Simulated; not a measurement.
# The crystal structure of Li₆MgBr₈

Li₆MgBr₈ in the cubic space group Fm3̄m, with a = 10.848 Å. The picture shows the structure after relaxing cell and atoms with PBEsol.

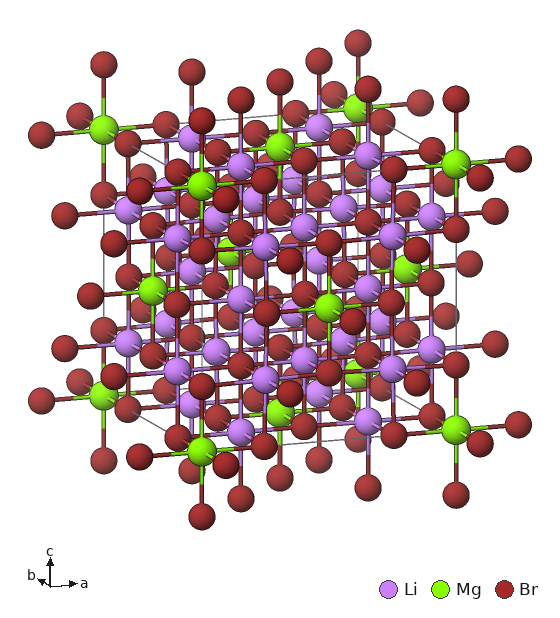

Atoms beyond the cell are drawn where they complete the neighbours of those inside.

## Exercises

1. How many Br atoms surround each Li, and how are they arranged?
2. By how many Br atoms is Mg surrounded, and in which shape?

## Answers

1. Six Br, at the corners of an octahedron, 2.71 Å away.
2. Six Br, at the corners of a regular octahedron, 2.66 Å away.

The structure is taken as given: this run doesn't tell whether it is the form that the compound takes at room conditions.

The run (cell relaxation, PBEsol, Li6MgBr8, 15 atoms, k-mesh 4×4×4, cutoff 420 eV) took 7.4 s on 4 threads of Intel Xeon Platinum 8488C (Sapphire Rapids), shared host.
